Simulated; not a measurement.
## GaAs: geometry relaxation (part 1 of 2)

The run: geometry relaxation of GaAs (2 atoms in the cell). Method and program: DFT PBE, scalar-relativistic, plane waves, PAW, no spin polarisation.

The structure derives from an entry of the Crystallography Open Database. It belongs to a series of runs on one base structure; here: relaxed at 9 GPa. Figures and captions count atoms from 1; the log counts them from 0 in places.

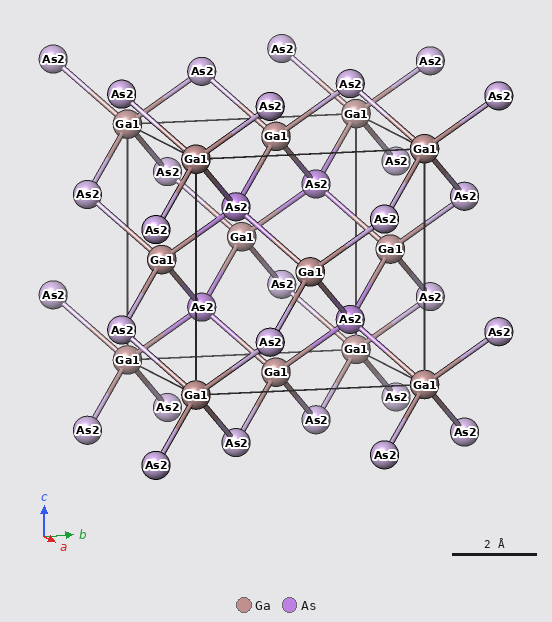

Figure 1. The input geometry (ball-and-stick view of the cell 4 times as large as that of the calculation, set on its symmetry axes, seen slightly off an axis; neighbours outside the cell are drawn fainter; atoms are numbered from 1 in the order of the input).

**Results in brief**

- outcome: converged
- space group (tolerance 0.01 Å): F-43m (216)
- electrons treated: 28
- free energy: −8639.7325 eV
- Fermi energy: 9.606 eV
- gap on the k-point mesh: 1.01 eV
- pressure: 8.99 GPa
- final volume: 42.34 Å³
- largest force (length of the vector) at the end: under 0.001 eV/Å
- final cell: a = 3.912 Å, b = 3.912 Å, c = 3.912 Å, α = 60.00°, β = 60.00°, γ = 60.00°
- hardware: 1 thread of Arm Neoverse V1, 112 GiB of memory available, shared host
- wall time: 37 s
- peak memory: 0.39 GiB

**Notes**

The cell was relaxed to the target pressure of the input; what is minimised is then the enthalpy E + pV.

**The input**
```yaml
crystal:
  lattice:
    - [0.0, 2.8726922683, 2.8726922683]
    - [2.8726922683, 0.0, 2.8726922683]
    - [2.8726922683, 2.8726922683, 0.0]
  atoms:
    - { symbol: Ga, position: [0.0, 0.0, 0.0] }
    - { symbol: As, position: [0.75, 0.75, 0.75] }
basis:
  ecutwfc: 420
kpoints:
  mp_grid: { grid: [12, 12, 12] }
hamiltonian:
  xc: pbe
scf:
  occupations: { method: gaussian, width: 0.02 }
output:
  forces: true
  stress: true
  eigenvalues: true
relax:
  adjacent_minimum: "off"
  f_tol: 0.001
  max_steps: 60
  cell: { stress_tol: 0.02, p_target: 9.0 }
```

Launch command:
```bash
dft run input.yaml --threads 1 --pin off --max-ram 3072MiB --backend cpu --events-out ev --progress --plain --runs-dir out
```

**Log**
```
Engine: dft, aarch64-unknown-linux-gnu
Pseudopotentials: kind: paw
Pseudopotential: Ga, paw, valence charge 13, recommended cutoff 420 eV (normal), Ga.paw
Pseudopotential: As, paw, valence charge 15, recommended cutoff 420 eV (normal), As.paw
Functional definition: PBE
  parameter kappa = 0.804
  parameter beta = 0.06672455060314922
  exchange = pbe_x(kappa = kappa, mu = beta*pi^2/3)
  correlation = pbe_c(beta = beta)
Crystal: 2 atoms, lattice volume = 47.413 Å³
Basis set: ecut = 420 eV, 941 PW (Γ), exchange–correlation on 60×60×60 points (8 copies of the dense FFT grid, shifted against one another)
Bands: 18, of which v1, the nominal top of the filled ones, is band 14 counted from 1 (13 counted from 0)
Symmetry: 24 space group operations
Space group: F-43m (ITA 216), of the structure as read, at distance tolerance 3.6e-5 Å
k-points: 72 of 1728 (time reversal used)
Non-local potential: Ga, projectors of the file, l = 0: 2, l = 1: 2, l = 2: 3, l = 3: 1
Non-local potential: As, projectors of the file, l = 0: 2, l = 1: 2, l = 2: 3, l = 3: 1
PAW form: soft (Blöchl's): semilocal exchange-correlation on the pseudo side does not see the compensation charge
PAW one-centre angular grid: Ga, 590 points (default); XC on 64 Gauss nodes
PAW one-centre angular grid: As, 590 points (default); XC on 64 Gauss nodes
Initial density: superposition of atomic densities (neutral atoms: chi_scale 0, normalization atom), corrected by the library's trained network
Initial wavefunctions: pseudopotential atomic-orbital guess
Functional: x = pbe(κ = 0.804, μ = 0.2195149727645171), c = pbe(β = 0.06672455060314922)
SCF iter   1: F=—  HF=-8639.861616 eV  |F-HF|=—  |Δ(HF+E_count)|=         —  Δρ=1.94e-3  dr2=3.12e-3  ethr=1.77e-3  ⟨swp⟩=6.0  Hψ=6019  notcnv=0
preconditioner: auto → none  [insulator: Δε(μ)=0.150 eV  Ē_g=15.262 eV  σ=0.020 eV  W_gap=1.00  n_scr=14 (ndim 8)  ℏωp=22.9 eV  f_vac=0.103  D(μ)=0.00/eV (n_scr^D=0)  ε∞_Penn≈3.2]
SCF iter   2: F=—  HF=-8639.860670 eV  |F-HF|=—  |Δ(HF+E_count)|=   9.46e-4  Δρ=8.69e-4  dr2=3.49e-4  ethr=1.12e-5  ⟨swp⟩=2.0  Hψ=2808  notcnv=0
SCF iter   3: F=—  HF=-8639.860610 eV  |F-HF|=—  |Δ(HF+E_count)|=   5.95e-5  Δρ=2.91e-4  dr2=4.93e-5  ethr=1.25e-6  ⟨swp⟩=2.0  Hψ=2144  notcnv=0
SCF iter   4: F=—  HF=-8639.860629 eV  |F-HF|=—  |Δ(HF+E_count)|=   1.89e-5  Δρ=1.14e-4  dr2=6.16e-6  ethr=1.76e-7  ⟨swp⟩=2.0  Hψ=1944  notcnv=0
SCF iter   5: F=—  HF=-8639.860638 eV  |F-HF|=—  |Δ(HF+E_count)|=   8.46e-6  Δρ=1.97e-5  dr2=1.21e-7  ethr=2.20e-8  ⟨swp⟩=2.0  Hψ=1944  notcnv=0
SCF iter   6: F=-8639.860638 eV  HF=-8639.860638 eV  |F-HF|=2.03e-9  |Δ(HF+E_count)|=   2.66e-7  Δρ=5.08e-6  dr2=1.31e-8  ethr=3.57e-10  ⟨swp⟩=5.0  Hψ=5853  notcnv=0
SCF 1 converged in 6 iterations: F = -8639.860638 eV  dr2 = 1.31e-8
  greatest PAW one-centre occupation: 0.999 electrons in one spin orbital (limit 2), on the As atom at site 1 (counted from 0), in its partial waves of l = 2
relax step   1: F+E_penalty+E_count = -8639.86063782 eV  Δ(F+E_penalty+E_count) = +0.000e0 eV  max|allowed force component| = 1.110e-16 eV/Å  Δτ_max = 0.0000 Å  P = +0.002 GPa  Ω = 47.413 Å³  (6 SCF iters, dr2 threshold 1.00e-7 eV, accepted)
Crystal: 2 atoms, lattice volume = 41.785 Å³
Basis set: ecut = 420 eV, 869 PW (Γ), exchange–correlation on 60×60×60 points (8 copies of the dense FFT grid, shifted against one another)
Initial density: handed on by an earlier stage of this run
Initial wavefunctions: those handed on with the density
iter 1 solved again at ethr=4.27e-5 eV; its pass at ethr=3.10e-3 eV (dr2=1.19e-2 eV) is discarded
SCF iter   1: F=—  HF=-8639.700806 eV  |F-HF|=—  |Δ(HF+E_count)|=         —  Δρ=4.91e-3  dr2=1.20e-2  ethr=4.27e-5  ⟨swp⟩=1.1  Hψ=7662  notcnv=0
preconditioner: auto → none  [insulator: Δε(μ)=1.111 eV  Ē_g=15.890 eV  σ=0.020 eV  W_gap=1.00  n_scr=14 (ndim 8)  ℏωp=24.4 eV  f_vac=0.032  D(μ)=0.00/eV (n_scr^D=0)  ε∞_Penn≈3.4]
SCF iter   2: F=—  HF=-8639.700047 eV  |F-HF|=—  |Δ(HF+E_count)|=   7.60e-4  Δρ=2.31e-3  dr2=2.10e-3  ethr=4.27e-5  ⟨swp⟩=2.6  Hψ=1808  notcnv=0
SCF iter   3: F=—  HF=-8639.700487 eV  |F-HF|=—  |Δ(HF+E_count)|=   4.41e-4  Δρ=4.17e-4  dr2=9.89e-5  ethr=7.51e-6  ⟨swp⟩=2.9  Hψ=2427  notcnv=0
SCF iter   4: F=—  HF=-8639.700464 eV  |F-HF|=—  |Δ(HF+E_count)|=   2.30e-5  Δρ=1.35e-4  dr2=4.21e-6  ethr=3.53e-7  ⟨swp⟩=2.0  Hψ=2304  notcnv=0
SCF iter   5: F=—  HF=-8639.700471 eV  |F-HF|=—  |Δ(HF+E_count)|=   6.19e-6  Δρ=4.20e-5  dr2=4.81e-7  ethr=1.50e-8  ⟨swp⟩=2.0  Hψ=1944  notcnv=0
SCF iter   6: F=-8639.700470 eV  HF=-8639.700470 eV  |F-HF|=5.64e-9  |Δ(HF+E_count)|=   2.24e-7  Δρ=1.07e-5  dr2=3.63e-8  ethr=7.14e-10  ⟨swp⟩=5.1  Hψ=5754  notcnv=0
SCF 2 converged in 6 iterations: F = -8639.700470 eV  dr2 = 3.63e-8
relax step   2: F+E_penalty+E_count = -8639.70047040 eV  Δ(F+E_penalty+E_count) = +1.602e-1 eV  max|allowed force component| = 3.643e-17 eV/Å  Δτ_max = 0.0000 Å  P = +10.345 GPa  Ω = 41.785 Å³  energy of the carried Pulay correction = +1.199e-3 eV  (6 SCF iters, dr2 threshold 2.00e-7 eV, accepted)
Crystal: 2 atoms, lattice volume = 42.439 Å³
iter 1 solved again at ethr=7.58e-7 eV; its pass at ethr=3.10e-3 eV (dr2=2.12e-4 eV) is discarded
SCF iter   1: F=—  HF=-8639.739297 eV  |F-HF|=—  |Δ(HF+E_count)|=         —  Δρ=6.42e-4  dr2=2.08e-4  ethr=7.58e-7  ⟨swp⟩=2.0  Hψ=7391  notcnv=0
preconditioner: auto → none  [insulator: Δε(μ)=0.997 eV  Ē_g=15.782 eV  σ=0.020 eV  W_gap=1.00  n_scr=14 (ndim 8)  ℏωp=24.2 eV  f_vac=0.066  D(μ)=0.00/eV (n_scr^D=0)  ε∞_Penn≈3.3]
SCF iter   2: F=—  HF=-8639.739294 eV  |F-HF|=—  |Δ(HF+E_count)|=   2.52e-6  Δρ=3.05e-4  dr2=3.85e-5  ethr=7.42e-7  ⟨swp⟩=2.0  Hψ=1465  notcnv=0
SCF iter   3: F=—  HF=-8639.739302 eV  |F-HF|=—  |Δ(HF+E_count)|=   7.27e-6  Δρ=6.03e-5  dr2=2.59e-6  ethr=1.37e-7  ⟨swp⟩=2.9  Hψ=2045  notcnv=0
SCF iter   4: F=-8639.739301 eV  HF=-8639.739301 eV  |F-HF|=4.75e-8  |Δ(HF+E_count)|=   7.84e-7  Δρ=2.07e-5  dr2=9.73e-8  ethr=7.14e-10  ⟨swp⟩=3.3  Hψ=5911  notcnv=0
SCF 3 converged in 4 iterations: F = -8639.739301 eV  dr2 = 9.73e-8
relax step   3: F+E_penalty+E_count = -8639.73930101 eV  Δ(F+E_penalty+E_count) = -3.883e-2 eV  max|allowed force component| = 3.513e-17 eV/Å  Δτ_max = 0.0000 Å  P = +8.750 GPa  Ω = 42.439 Å³  energy of the carried Pulay correction = +1.052e-3 eV  (4 SCF iters, dr2 threshold 2.00e-7 eV, accepted)
Crystal: 2 atoms, lattice volume = 42.335 Å³
iter 1 solved again at ethr=1.81e-8 eV; its pass at ethr=3.10e-3 eV (dr2=5.08e-6 eV) is discarded
SCF iter   1: F=—  HF=-8639.733567 eV  |F-HF|=—  |Δ(HF+E_count)|=         —  Δρ=1.00e-4  dr2=5.03e-6  ethr=1.81e-8  ⟨swp⟩=2.0  Hψ=7173  notcnv=0
preconditioner: auto → none  [insulator: Δε(μ)=1.015 eV  Ē_g=15.796 eV  σ=0.020 eV  W_gap=1.00  n_scr=14 (ndim 8)  ℏωp=24.2 eV  f_vac=0.063  D(μ)=0.00/eV (n_scr^D=0)  ε∞_Penn≈3.3]
SCF iter   2: F=—  HF=-8639.733566 eV  |F-HF|=—  |Δ(HF+E_count)|=   9.69e-7  Δρ=4.40e-5  dr2=8.19e-7  ethr=1.80e-8  ⟨swp⟩=2.1  Hψ=1475  notcnv=0
SCF iter   3: F=-8639.733566 eV  HF=-8639.733566 eV  |F-HF|=1.14e-7  |Δ(HF+E_count)|=   4.74e-8  Δρ=1.23e-5  dr2=8.87e-8  ethr=5.58e-10  ⟨swp⟩=5.0  Hψ=5925  notcnv=0
SCF 4 converged in 3 iterations: F = -8639.733566 eV  dr2 = 8.87e-8
relax step   4: F+E_penalty+E_count = -8639.73356631 eV  Δ(F+E_penalty+E_count) = +5.735e-3 eV  max|allowed force component| = 1.708e-17 eV/Å  Δτ_max = 0.0000 Å  P = +8.996 GPa  Ω = 42.335 Å³  energy of the carried Pulay correction = +1.075e-3 eV  (3 SCF iters, dr2 threshold 1.56e-7 eV, accepted)
Basis set: ecut = 420 eV, 869 PW (Γ), exchange–correlation on 54×54×54 points (8 copies of the dense FFT grid, shifted against one another)
Initial wavefunctions: pseudopotential atomic-orbital guess (no wavefunctions were taken with the density)
iter 1 solved again at ethr=2.45e-7 eV; its pass at ethr=3.10e-3 eV (dr2=6.85e-5 eV) is discarded
SCF iter   1: F=—  HF=-8639.732536 eV  |F-HF|=—  |Δ(HF+E_count)|=         —  Δρ=1.19e-4  dr2=2.27e-6  ethr=2.45e-7  ⟨swp⟩=3.0  Hψ=9228  notcnv=0
preconditioner: auto → none  [insulator: Δε(μ)=1.015 eV  Ē_g=15.796 eV  σ=0.020 eV  W_gap=1.00  n_scr=14 (ndim 8)  ℏωp=24.2 eV  f_vac=0.062  D(μ)=0.00/eV (n_scr^D=0)  ε∞_Penn≈3.3]
SCF iter   2: F=—  HF=-8639.732534 eV  |F-HF|=—  |Δ(HF+E_count)|=   2.07e-6  Δρ=9.87e-5  dr2=1.76e-6  ethr=8.12e-9  ⟨swp⟩=2.1  Hψ=2141  notcnv=0
SCF iter   3: F=—  HF=-8639.732534 eV  |F-HF|=—  |Δ(HF+E_count)|=   4.93e-7  Δρ=1.49e-5  dr2=8.43e-8  ethr=6.27e-9  ⟨swp⟩=2.0  Hψ=1940  notcnv=0
SCF iter   4: F=—  HF=-8639.732534 eV  |F-HF|=—  |Δ(HF+E_count)|=   1.43e-7  Δρ=5.94e-6  dr2=9.89e-9  ethr=3.01e-10  ⟨swp⟩=2.5  Hψ=2378  notcnv=0
SCF iter   5: F=—  HF=-8639.732534 eV  |F-HF|=—  |Δ(HF+E_count)|=   2.67e-9  Δρ=1.64e-6  dr2=6.30e-10  ethr=3.53e-11  ⟨swp⟩=2.0  Hψ=2304  notcnv=0
SCF iter   6: F=—  HF=-8639.732534 eV  |F-HF|=—  |Δ(HF+E_count)|=  3.17e-10  Δρ=2.10e-7  dr2=6.81e-12  ethr=2.25e-12  ⟨swp⟩=2.5  Hψ=1791  notcnv=0
SCF iter   7: F=-8639.732534 eV  HF=-8639.732534 eV  |F-HF|=3.64e-12  |Δ(HF+E_count)|=  7.28e-12  Δρ=1.79e-8  dr2=5.68e-14  ethr=1.00e-12  ⟨swp⟩=4.9  Hψ=5204  notcnv=0
SCF 5 converged in 7 iterations: F = -8639.732534 eV  dr2 = 5.68e-14
relax step   5: F+E_penalty+E_count = -8639.73253401 eV  Δ(F+E_penalty+E_count) = +1.032e-3 eV  max|allowed force component| = 2.255e-17 eV/Å  Δτ_max = 0.0000 Å  P = +8.992 GPa  Ω = 42.335 Å³  stress off target by 8.37e-3 GPa  SCF on the basis re-selected at this cell (its energy is not comparable with the rows above)  (7 SCF iters)
```
